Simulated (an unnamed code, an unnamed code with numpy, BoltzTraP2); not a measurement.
## AgI: Seebeck coefficient, 600 K against p-type doping, fitted and tested on a withheld row

The database entry behind the starting cell differs from later determinations by our own check (about 0.3 % short), so it need not match the best structure at ambient conditions.

System: AgI, 1 Ag and 1 I in the cell, space group F-43m. Cell as run: a = 4.489, b = 4.489, c = 4.489 Å, angles 60.0, 60.0, 60.0°, 2 atoms. From the study “AgI: band edges, effective masses and transport”.

Method: DFT LDA, scalar-relativistic, plane waves, PAW (unnamed code). Settings shared by all rows: cutoff 420 eV. The valence top is 3-fold degenerate, so holes have several branches whose masses depend on direction. Spin–orbit coupling, left out here, would split a branch off, which lowers the hole density of states and the p-type Seebeck coefficient. Semilocal functionals usually give gaps that are too small, and light masses that are too light along with them. Spin–orbit coupling is left out, which can shift and split bands of the heavier elements.

Boltzmann transport in rigid bands with a constant relaxation time, without phonon drag. Mean of the diagonal.

Results; the value marked ? is withheld:

```tsv
p-type doping (cm⁻³)	Seebeck coefficient, 600 K (μV/K)
1.000e17	862.9
1.000e18	665.4
3.000e18	570.8
1.000e19	?
3.000e19	373.3
1.000e20	272.0
3.000e20	184.3
1.000e21	103.5
```

What Seebeck coefficient, 600 K should the row at p-type doping = 1.000e19 cm⁻³ hold? Fit a suitable law to the other rows.

**Law.** For a non-degenerate semiconductor the Seebeck coefficient moves by (k/e) ln 10 = 198 μV/K for each decade of carriers, a straight line in log10 n. Only rows with |S| over 200 μV/K (a picked bound, near the onset of degeneracy) and past any maximum of |S| are used. In symbols, S = c0 + c1 log10 n, with Seebeck coefficient, 600 K in μV/K.

**Fit.** Least squares on 5 rows: the means are 18.5908 for log10 n and 548.88 for the value; the sums about the means are Sxx = 5.66383 and Sxy = -1116.66. So c1 = Sxy/Sxx = -197.155 and c0 = 548.88 − c1 × 18.5908 = 4214.16.

```tsv
p-type doping (cm⁻³)	log10 n	computed	fit	computed − fit
1.000e17	17	862.9	862.52	0.38
1.000e18	18	665.4	665.37	0.03
3.000e18	18.477	570.8	571.33	-0.53
3.000e19	19.477	373.3	374.17	-0.87
1.000e20	20	272.0	271.06	0.94
```

The slope is -197 μV/K a decade, 99 % of the non-degenerate 198.

**Prediction.** At p-type doping = 1.000e19 cm⁻³, log10 n = 19, so the law predicts 468.21 μV/K. The computed value is 467.3 μV/K, 0.91 below the prediction (0.2 % of it). The row lies between fitted rows, so this is an interpolation. The miss is 1.4 times the rms residual of the fit, 0.64.

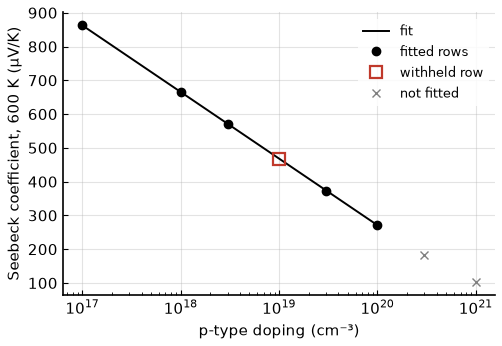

The rows, the fitted law and the withheld row.

Measured cost of this study's runs, whether or not they are used above (unnamed code, LDA, AgI, 2 atoms, cutoff 420 eV), all on 2 threads of Arm Neoverse V2, shared host:

| run | k-mesh | dense mesh | runs | wall time |
| --- | --- | --- | --- | --- |
| SCF | 6×6×6 | – | 1 | 1.1 s |
| cell relaxation | 8×8×8 | – | 2 | 4.3 to 11 s each |
| SCF, dense-mesh levels and bands, from a saved state | 8×8×8 | 18×18×18 | 1 | 14 s |
| SCF and states at listed k-points, from a saved state | 8×8×8 | – | 1 | 7.4 s |

[Launcher and loader lines and one remark on files are left out of these logs.]

[Logs are printed without paths, hosts, clocks, repeated set-up lines and the standing remarks that a program may print on its own settings, such as how far it seeks lower states.]

[Hosts, paths, dates, database ids (printed as entryN), source tags and the programs' standing remarks are cut or masked in the printed files.]
